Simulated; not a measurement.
**CaMn2O4: exchange against the Hubbard U, a fit and a prediction**

One exchange coupling of CaMn2O4 was computed for several values of U. Fit a simple law to all rows but one, and predict the row left out.

Calculated with an electronic-structure code; LDA with U = 4 eV on Mn d; plane-wave spin-polarised DFT, collinear, default PAW files, exchange couplings from one run's states.

In doubt: couplings from runs with rigid moments are approximate, which bears on exchange couplings and what follows from them; warnings of the run leave room for a lower electronic state (in some of the runs), so energies may not be the lowest and differences between runs may mislead.

### 1. The starting structure

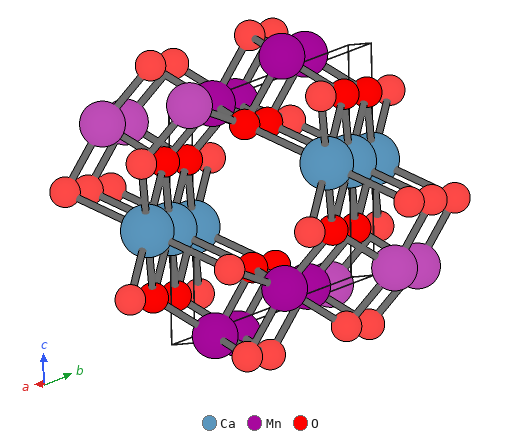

Start, viewed slightly off an axis; calcium blue, manganese purple, oxygen red. 2×1×1 cells are drawn. Some periodic images of atoms are drawn too.

### 2. The reference run

Contents of input.yaml:

```yaml
crystal:
  lattice:
    - [3.2851743701, 0.0, 0.0]
    - [0.6761273986, 4.9470326306, 0.0]
    - [0.9677180342, 2.0880142003, 5.3907668666]
  atoms:
    - { symbol: Ca, position: [0.0, 0.0, 0.5] }
    - { symbol: Mn, position: [0.30173847, 0.28043754, 0.96045079], spin: 3.2 }
    - { symbol: Mn, position: [0.69826153, 0.71956246, 0.03954921], spin: -3.2 }
    - { symbol: O, position: [0.84987375, 0.52720841, 0.80326468] }
    - { symbol: O, position: [0.15012625, 0.47279159, 0.19673532] }
    - { symbol: O, position: [0.40773567, 0.02338894, 0.78489355] }
    - { symbol: O, position: [0.59226433, 0.97661106, 0.21510645] }
magnetization:
  spin_polarized: true
kpoints:
  mp_grid: { grid: [8, 6, 4] }
  band_path:
    path:
      - [0.0, 0.0, 0.0]
      - [0.0, -0.5, 0.0]
      - [-0.5, 0.0, 0.0]
      - [0.0, 0.0, 0.0]
      - [0.0, 0.0, -0.5]
      - [-0.5, -0.5, -0.5]
      - [0.0, 0.0, 0.0]
    npoints: 11
hamiltonian:
  xc: lda
  hubbard:
    sites: [{ species: Mn, l: d, u_eff: 4.0, starting_ns: occupation_matrices }]
    projectors: ortho-atomic
scf:
  occupations: { method: fermi_dirac, width: 0.1 }
  lower_state_search: "off"
output:
  write_bands: true
  eigenstates:
    nscf_kmesh: { grid: [10, 6, 6] }
    top_band: c64
    exchange_couplings: { magnetic: [{ species: Mn }], moments: rigid }
checkpoint:
  read: ground.run
```

The run is started by

```bash
dft run input.yaml --threads 4 --pin off --max-ram 8192MiB --backend cpu --events-out ev --progress --plain --runs-dir out
```

Numbers of over 12 decimals in the logs are rounded to 6 here.

The program printed:

```text
[...]
k-point 1 ↑: bands = [... 28 lower, 6.5151, 6.7883, 7.0412, 7.7448, 10.4095, 11.3390, 11.6147, 11.8653, ... 7 higher]
  k-point 2 ↑: bands = [... 28 lower, 6.5477, 6.7020, 6.9421, 7.7597, 10.3477, 11.4074, 11.6690, 11.8367, ... 7 higher]
  k-point 99 ↓: bands = [... 28 lower, 6.2187, 6.4710, 6.5136, 7.3295, 10.4592, 11.6025, 11.7609, 11.9177, ... 7 higher]
Occupation matrices written to <dir>
[key lines of the parts left out:]
SCF converged after 14 iterations
Magnetization: 0.0000 μB (32.0000 up, 32.0000 down)
Free energy (F): -11676.304217 eV
Fermi energy:    8.752692 eV
```

The job ended after 3.2 min (4 threads of Arm Neoverse V1, shared host; peak memory 2.3 GiB).

The state is antiferromagnetic, the couplings are taken by the formula for rigid moments, and E = −Σ J_ij e_i·e_j over ordered pairs of unit vectors. The series follows the Mn–Mn pairs at 2.91 Å that are the strongest in this run. The other runs read the same saved state with another U_eff and converge it again.

### 3. The series

| U (eV) | J (meV) | mean-field temperature (K) | largest moment (μB) | cheapest rotation on the mesh | gap |
| --- | --- | --- | --- | --- | --- |
| 0 | -24.91 | 430 | 2.96 | not negative | open |
| 1.6 | ? | ? | ? | ? | ? |
| 2.8 | -14.91 | 242 | 3.18 | not negative | open |
| 4 | -11.79 | 192 | 3.25 | not negative | open |
| 5.2 | -9.277 | 154 | 3.31 | not negative | open |
| 6.4 | -7.254 | 126 | 3.38 | not negative | open |

The cheapest rotation is the lowest energy of a small turn of the moments; a negative one marks a state that is not the lowest by its couplings. Wanted: J at U = 1.6 eV.

### 4. The fit

As a first guess: antiferromagnetic exchange by virtual hops, direct or through an anion, goes as t²/(U + Δ) in its simplest form, with a hopping t and an offset Δ that U does not change. Then 1/|J| is a straight line in U: 1/|J| = a + b U.

| x = U | y = 1/\|J\| | x − x̄ | y − ȳ | fit |
| --- | --- | --- | --- | --- |
| 0 | 0.04014 | -3.68 | -0.0474 | 0.03275 |
| 2.8 | 0.06707 | -0.880 | -0.0205 | 0.07444 |
| 4 | 0.08482 | 0.320 | -0.00272 | 0.09230 |
| 5.2 | 0.1078 | 1.52 | 0.0203 | 0.1102 |
| 6.4 | 0.1379 | 2.72 | 0.0503 | 0.1280 |

With x̄ = 3.680 and ȳ = 0.08754, least squares gives b = Σ(x − x̄)(y − ȳ)/Σ(x − x̄)² = 0.01489 and a = ȳ − b x̄ = 0.03275. At x = 1.6 the line gives y = 0.05657, so J = -17.7 meV.

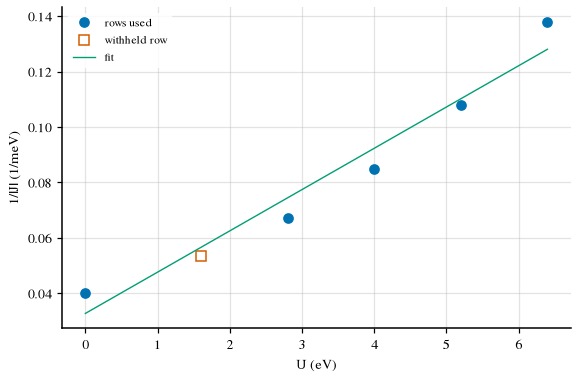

The straight-line fit, with the withheld run beside it.

### 5. Results

| Property | Result |
| --- | --- |
| J predicted by the fit | -17.7 meV |
| J of the withheld run | -18.8 meV |
| mean-field temperature of the withheld run | 309 K |
| largest moment of the withheld run | 3.10 μB |
| its cheapest rotation and gap | not negative, open |

What this shows: The fit predicts -17.7 meV, and the withheld run gave -18.8 meV: a miss of 5.8 %. The line holds the rows used within 23 % of J, so this law does not describe the series. No offset Δ is read from this fit. A straight line in J itself holds these rows as well or better (within 17 %), so the series does not single out the hopping form. In 1 of the 6 runs the program gave no Tyablikov temperature (unstable interpolation). At constrained moments the reference run gives -11.6 meV for these pairs.

What this leaves open: Couplings at rigid moments can miss size and sign. Temperatures are mean-field values for classical spins, which lie above the model's own transition. Against total energies, these couplings put the other orders at 0.40 meV («antiferro q=(0,0,1/2) +−+−», self-consistent 0.32), 19 meV («antiferro q=(0,1/2,0) +−−+», self-consistent 19), 24 meV («antiferro q=(1/2,1/2,0) +−−+», self-consistent 29) and 55 meV («ferro ++», self-consistent 58) a magnetic atom above «antiferro +−» (free energies at a smearing of 0.1 eV; pairs out to 11.9 Å, the last 1 Å of which moves the sums by up to 0.0041 meV; q in fractions of the reciprocal vectors of the smallest cell). The cell is a computed entry of a database, at its computed volume; whether it is the phase that this substance takes at low temperature was not checked, so the results belong to this structure alone. Left out of this account: 4 Monte Carlo runs that failed a check (kept pairs that miss the full mean field or do not join the spins in all directions, a cold end out of equilibrium, or a doubtful anisotropy). The program's own search for lower states was off in the run that this rests on.

[Logs and program files are shortened in this print: banners, set-up blocks, solver, clock and traceback lines can be left out without a mark of their own.]

[Logs are printed without paths, hosts, clocks, repeated set-up lines and the standing remarks that a program may print on its own settings, such as how far it seeks lower states.]

[Hosts, paths, dates, database ids (printed as entryN), source tags and the programs' standing remarks are cut or masked in the printed files.]

[Where a cell is said to come from a database of computed structures, the database is the Materials Project.]
